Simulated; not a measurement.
# GeSe: zone-centre modes as displacements

GeSe (space group Pnma, No. 62); a = 10.504 Å, b = 3.823 Å and c = 4.147 Å. The arrows show how the atoms move in two of the vibrations at the zone centre; half a period later all arrows turn round. Modes computed with PBEsol+D3(BJ) by linear response, at the computed lattice constants.

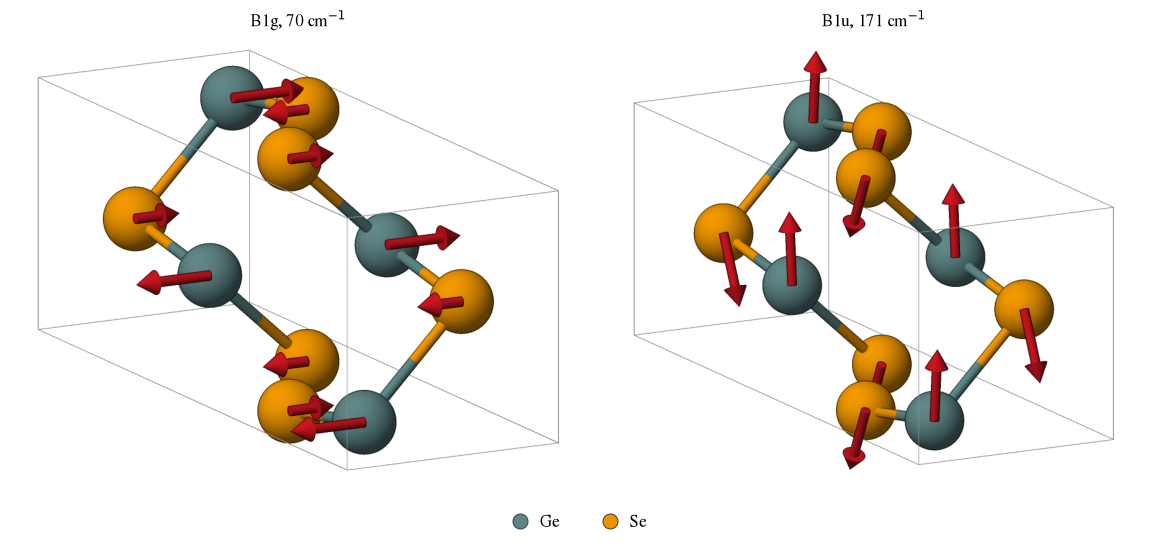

The B1g mode at 70 cm⁻¹: Ge has 72 % of the kinetic energy. The B1u mode at 171 cm⁻¹: Se has 53 % of the kinetic energy.

Measured cost: 2.5 min on 4 threads of Intel Xeon Platinum 8488C (Sapphire Rapids), shared host (DFPT phonons, PBEsol+D3(BJ), GeSe, 8 atoms, k-mesh 4×8×8, cutoff 420 eV).
